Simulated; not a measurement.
**A series of single points on Ta**

System: Ta (1 atom in the cell).
Method: Kohn-Sham DFT of a periodic cell, LDA, all-electron LAPW, scalar-relativistic, no spin polarisation.

The 7 runs differ only in the geometry, by an even scaling of the cell at fixed fractional positions. The structure derives from an entry of the Crystallography Open Database.

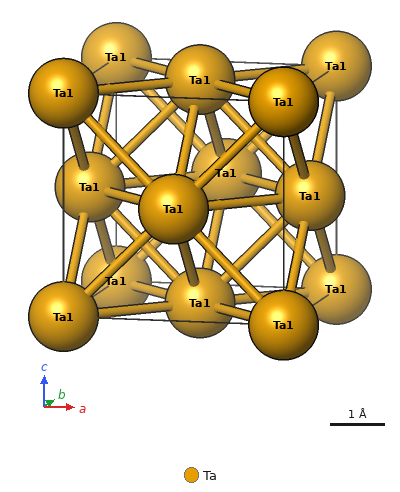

Figure 1. The structure of run 4 (ball-and-stick view of the cell 4 times as large as that of the calculation, set on its symmetry axes, seen slightly off an axis; atoms are numbered from 1 in the order of the input). An atom can appear more than once, as a periodic image.

## Input of run 4
```yaml
crystal:
  lattice:
    - [0.0, 2.11, 2.11]
    - [2.11, 0.0, 2.11]
    - [2.11, 2.11, 0.0]
  atoms:
    - { symbol: Ta, position: [0.0, 0.0, 0.0] }
kpoints:
  mp_grid: { grid: [11, 11, 11] }
scf:
  occupations: { method: fermi_dirac, width: 0.05 }
hamiltonian:
  xc: lda
  pseudopotentials: { kind: all_electron, lapw: { basis_error: 0.001 } }
output:
  forces: true
  stress: true
  eigenvalues: true
```

Command:
```bash
dft run input.yaml --threads 1 --pin off --max-ram 3072MiB --backend cpu --events-out ev --progress --plain --runs-dir out
```

Lattice vectors (Å) and fractional positions of run 4:
```
   0.000000    2.110000    2.110000
   2.110000    0.000000    2.110000
   2.110000    2.110000    0.000000
Ta  0.000000  0.000000  0.000000
```

Run 6 differs from it as follows:
```diff
-    - [0.0, 2.11, 2.11]
-    - [2.11, 0.0, 2.11]
-    - [2.11, 2.11, 0.0]
+    - [0.0, 2.1377663421, 2.1377663421]
+    - [2.1377663421, 0.0, 2.1377663421]
+    - [2.1377663421, 2.1377663421, 0.0]
```

## Results, with one run withheld

```tsv
run	volume per atom (Å³)	free energy per atom, from the lowest run given (meV)	pressure (GPa)
1	17.661	0.00	1.11
2	18.036	2.43	−3.11
3	18.412	14.33	−6.96
4	18.788	34.82	−10.46
5	19.164	63.17	−13.66
6	19.539	?	?
7	19.915	140.65	−19.19
```

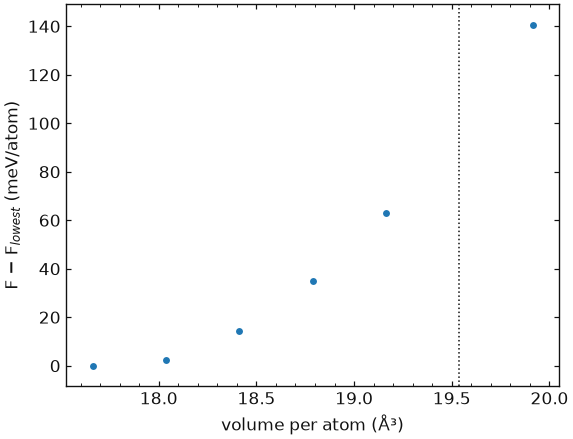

Figure 2. Free energy per atom of the runs given; the dotted line marks run 6.

What should run 6 give?

A cubic polynomial in V^(−2/3) (the Birch–Murnaghan form), fitted to the 6 runs given, misses them by at most 0.01 meV per atom. With x = V^(−2/3) − 0.14225 Å⁻², it reads F = 25.713 − 11174 x + 1.2109e+06 x² − 2.5589e+06 x³ (meV per atom). At run 6 it gives 98.60 meV per atom, and the run itself gives 98.67. The slope of the fit gives a pressure −dF/dV of −16.57 GPa there, and the run prints −16.56 GPa. The fit has its minimum at 17.755 Å³ per atom, where V d²F/dV² gives 203 GPa: the bulk modulus at this level, since symmetry fixes the shape and the positions.

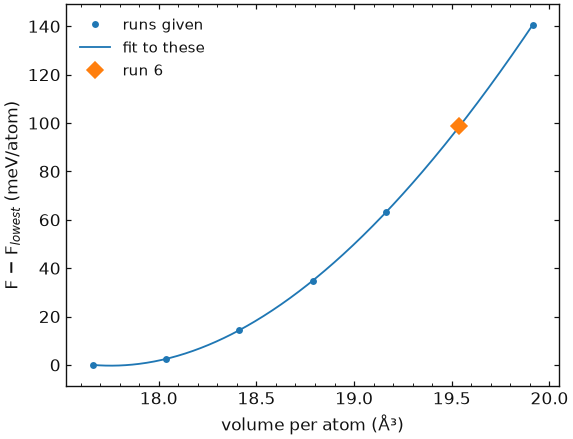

Figure 3. The fit and the withheld run.

## Output, shortened to warnings, some set-up lines, iterations and results (run 6)
```
Basis set: ecut = 226.40663353496097 eV, 169 PW (Γ), exchange–correlation at level 2
Symmetry: 48 space group operations
k-points: 56 of 1331
Initial density: superposition of atomic densities (chi_scale 0.1, normalization cell)
[...]
SCF iter   1: F=—  HF=-424319.440078 eV  |F-HF|=—  |Δ(HF+E_count)|=         —  Δρ=2.62e-2  dr2=8.13e-2  ethr=2.18e-4  ⟨swp⟩=3.0  Hψ=8118  notcnv=0
SCF iter   2: F=—  HF=-424319.271030 eV  |F-HF|=—  |Δ(HF+E_count)|=   1.69e-1  Δρ=1.37e-2  dr2=2.59e-2  ethr=2.18e-4  ⟨swp⟩=2.0  Hψ=4049  notcnv=0
SCF iter   3: F=—  HF=-424319.254417 eV  |F-HF|=—  |Δ(HF+E_count)|=   1.66e-2  Δρ=8.93e-3  dr2=1.24e-2  ethr=7.01e-5  ⟨swp⟩=2.0  Hψ=3808  notcnv=0
SCF iter   4: F=—  HF=-424319.249200 eV  |F-HF|=—  |Δ(HF+E_count)|=         —  Δρ=5.03e-3  dr2=4.52e-3  ethr=3.34e-5  ⟨swp⟩=2.0  Hψ=3807  notcnv=0
SCF iter   5: F=—  HF=-424319.249405 eV  |F-HF|=—  |Δ(HF+E_count)|=   2.05e-4  Δρ=1.35e-3  dr2=4.12e-4  ethr=1.12e-6  ⟨swp⟩=2.0  Hψ=6322  notcnv=0
SCF iter   6: F=—  HF=-424319.249439 eV  |F-HF|=—  |Δ(HF+E_count)|=   3.46e-5  Δρ=3.69e-4  dr2=2.61e-5  ethr=1.11e-6  ⟨swp⟩=2.0  Hψ=3808  notcnv=0
SCF iter   7: F=—  HF=-424319.249438 eV  |F-HF|=—  |Δ(HF+E_count)|=   1.11e-6  Δρ=9.24e-5  dr2=1.88e-6  ethr=7.06e-8  ⟨swp⟩=2.0  Hψ=3808  notcnv=0
SCF iter   8: F=-424319.249438 eV  HF=-424319.249438 eV  |F-HF|=3.02e-8  |Δ(HF+E_count)|=   3.62e-7  Δρ=2.15e-5  dr2=8.97e-8  ethr=5.09e-9  ⟨swp⟩=2.0  Hψ=3808  notcnv=0
SCF 1 converged in 8 iterations: F = -424319.249438 eV  dr2 = 8.97e-8
SCF converged after 8 iterations
Free energy (F): -424319.249438 eV
Harris-Foulkes:  -424319.249438 eV  (|F-HF|=3.02e-8)
Internal energy: -424319.237185 eV  (E = F + TS)
E sigma→0 (E₀):  -424319.243311 eV
Entropy (-TS):   -0.012253 eV (-12.253 meV/atom)
Fermi energy:    22.690437 eV
--- Per-component energies (eV) ---
  E_band       = -1946.743012
  E_kinetic    = 473525.314478
  E_xc         = -8370.413861
  E_electrostatic = -889474.137801  (all electrons and nuclei)
  E_smearing   = -0.012253  (= −TS)
  E_closure    = 0.000000  (closes the sum)
  E_atoms      = -424308.848938  (free atoms, spherical and without spin; not in F)
  Σ components = -424319.249438   (vs F -424319.249438, Δ=0.00e0)
  Basis errors (estimates in eV, not in F): energy 2.1e-4 per atom: plane waves 1.8e-4 (9.2e-5 summed), levels above the bands 1.3e-94, relativity 7.5e-9, radial functions 3.4e-5, core shells 2.6e-7; eigenvalues (radial functions only) 1.7e-6; not estimated: angular momenta, meshes, grids; target …
--- Forces (eV/Å), atoms counted from 1 ---
  atom   1  Ta    -0.00000000     0.00000000     0.00000000
  max |Σ_I F_I| component: 7.40e-32 eV/Å
--- Stress (GPa, compression-positive) ---
      -16.558027       0.000000       0.000000
        0.000000     -16.558027       0.000000
        0.000000       0.000000     -16.558027
  P = ⅓ Tr σ = -16.5580 GPa (-165.580 kbar)
```

Notes: Spin–orbit coupling is left out, which matters for Ta.

Timing: 7 timed runs behind this (LDA single point) needed 5.8 to 8.2 s of wall time each (median 6.6 s), on one thread of AMD EPYC 7R43 (Zen 3). The hosts were shared, and the program was a development build.
